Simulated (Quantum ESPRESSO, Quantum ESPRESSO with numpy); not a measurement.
# CsH: electron mobility, acoustic against temperature, fitted and tested on a withheld row

System: CsH, 1 Cs and 1 H in the cell, space group Pm-3m. Cell as run: a = 3.630, b = 3.630, c = 3.630 Å, angles 90.0, 90.0, 90.0°, 2 atoms. From the study “What limits the mobility in CsH”.

Method: DFT LDA, scalar-relativistic, plane waves, GBRV ultrasoft pseudopotentials (Quantum ESPRESSO 7.5). Settings shared by all rows: cutoff 40 Ry, fixed occupations. The relaxation-time mobilities include in-scattering, computed again from the inputs after a first pass without it. The continuum model cannot tell whether a carrier traps itself on a few atoms, as holes do in many halides and oxides. Two models stand side by side: the polaron model dresses the carrier and counts polar modes alone, while the relaxation-time model keeps the bare mass and adds acoustic and impurity scattering, so their mobilities need not agree. Hellwarth's formula also reads low where kT is well under the phonon energy, by about 3kT/2ħω. These are closed-form models on parabolic, isotropic bands, good for trends.

Models at n = N_ionised = 1e16 cm^-3; no intervalley or optical deformation scattering.

The table, with one value held back:

| temperature (K) | electron mobility, acoustic (cm²/Vs) |
| --- | --- |
| 100 | 13500 |
| 150 | 7320 |
| 200 | 4760 |
| 300 | 2590 |
| 400 | 1680 |
| 500 | ? |
| 700 | 727 |

Q: What electron mobility, acoustic should the row at temperature = 500 K hold? Fit a suitable law to the other rows.

**Law.** Phonon-limited mobilities often follow a power of the temperature over a limited range, a straight line of ln μ against ln T. Only rows from 200 K up are used. In symbols, ln μ = c0 + c1 ln T, with electron mobility, acoustic in cm²/Vs.

**Fit.** Least squares on 4 rows: the means are 5.88617 for ln T and 7.5857 for ln μ; the sums about the means are Sxx = 0.832076 and Sxy = -1.24816. So c1 = Sxy/Sxx = -1.5001 and c0 = 7.5857 − c1 × 5.88617 = 16.415.

| temperature (K) | ln T | ln μ | computed | fit | computed − fit |
| --- | --- | --- | --- | --- | --- |
| 200 | 5.2983 | 8.4680 | 4760 | 4755.3 | 4.7 |
| 300 | 5.7038 | 7.8594 | 2590 | 2588.2 | 1.8 |
| 400 | 5.9915 | 7.4265 | 1680 | 1681.0 | -1.0 |
| 700 | 6.5511 | 6.5889 | 727 | 726.1 | 0.9 |

The exponent is c1 = -1.5, so μ goes as T^-1.5 over this range. This recovers the T^(−3/2) law that the deformation-potential formula has built in.

**Prediction.** At temperature = 500 K, ln T = 6.2146, the fit gives ln μ = 7.0925, so the law predicts 1202.9 cm²/Vs. The computed value is 1200 cm²/Vs, 2.9 below the prediction (0.2 % of it). The row lies between fitted rows, so this is an interpolation.

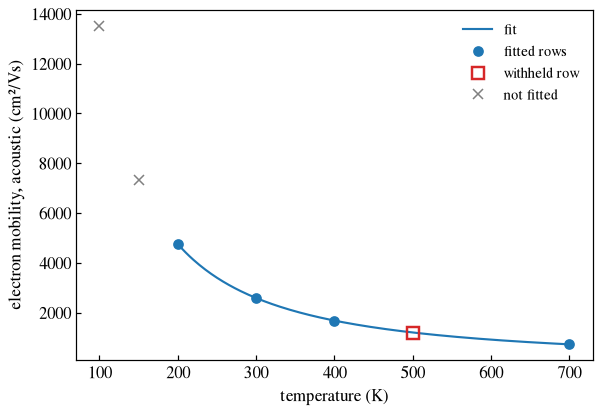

The rows, the fitted law and the withheld row.

Wall times in the study that this comes from, which may hold more runs than are used here (LDA, CsH, 2 atoms, cutoff 40 Ry), on shared hosts:

| program | run | k-mesh | dense mesh | hardware | runs | wall time |
| --- | --- | --- | --- | --- | --- | --- |
| Quantum ESPRESSO's pw.x | SCF | 6×6×6 | – | 4 MPI ranks of Arm Neoverse V1 | 8 | 1.9 to 2.7 s each |
| Quantum ESPRESSO's pw.x | cell relaxation | 6×6×6 | – | 4 MPI ranks of Arm Neoverse V1 | 1 | 11 s |
| Quantum ESPRESSO's pw.x | states at fixed density | 18×18×18 | 18×18×18 | 4 MPI ranks of Arm Neoverse V1 | 1 | 22 s |
| Quantum ESPRESSO's pw.x | bands at fixed density | – | – | 4 MPI ranks of Arm Neoverse V1 | 8 | 1.3 to 23 s each |
| Quantum ESPRESSO's ph.x | phonons by linear response | 6×6×6 | – | 4 MPI ranks of Arm Neoverse V1 | 1 | 18 s |
| Quantum ESPRESSO's dynmat.x | zone-centre modes, IR and Raman | 6×6×6 | – | 1 thread of Arm Neoverse V1 | 2 | 0.47 s each |

Each time is that of one step. Some steps read the files of earlier runs, which need not all be listed here.

[Hosts, paths, dates, database ids (printed as entryN), source tags and the programs' standing remarks are cut or masked in the printed files.]
